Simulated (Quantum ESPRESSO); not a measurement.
# PbO: electron bands

PbO (space group P4/nmm, No. 129), a = 3.960 Å and c = 5.070 Å. These bands were calculated in Quantum ESPRESSO with the PBE functional (a plane-wave cutoff of 1034 eV). Dots are the computed points. Zero is the top of the valence band.

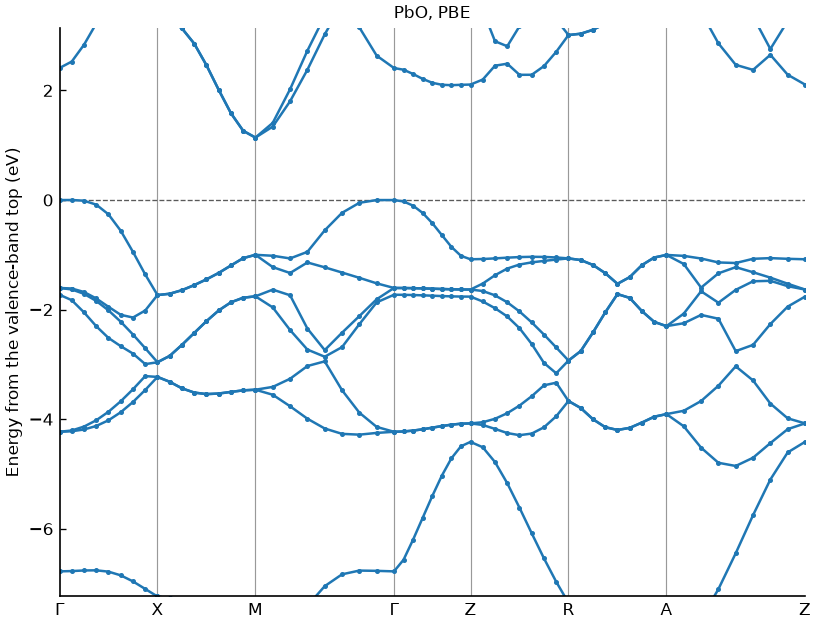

Along this path the valence-band top lies between Γ and X (about 13 % of the way from Γ) and the conduction-band bottom at M. That makes an indirect gap of 1.14 eV. Vertical transitions start at 2.14 eV, at M. Another maximum, at Γ, lies only 1 meV lower. PBE as a rule gives too small a gap, so the measured one is probably larger. Spin–orbit coupling is left out; with Pb in the crystal it would split and shift some of these bands, gaps included.

| point | highest filled (eV) | lowest empty (eV) | difference (eV) |
| --- | --- | --- | --- |
| Γ | 0.00 | 2.41 | 2.41 |
| X | −1.74 | 3.32 | 5.06 |
| M | −1.00 | 1.14 | 2.14 |
| Z | −1.08 | 2.11 | 3.19 |
| R | −1.07 | 3.01 | 4.08 |
| A | −1.00 | 3.35 | 4.35 |

Some of these levels lie outside the frame of the plot.

Wall times in the study that this comes from, which may hold more runs than are used here (Quantum ESPRESSO's pw.x, PBE, PbO, 4 atoms, cutoff 76 Ry), all on 8 MPI ranks of Arm Neoverse V2, shared host:

| run | k-mesh | wall time |
| --- | --- | --- |
| SCF | 6×6×4 | 13 s |
| bands at fixed density | – | 7 s |

Each time is that of one step. Some steps read the files of earlier runs, which need not all be listed here.

[This study's Quantum ESPRESSO runs used version 7.5.]
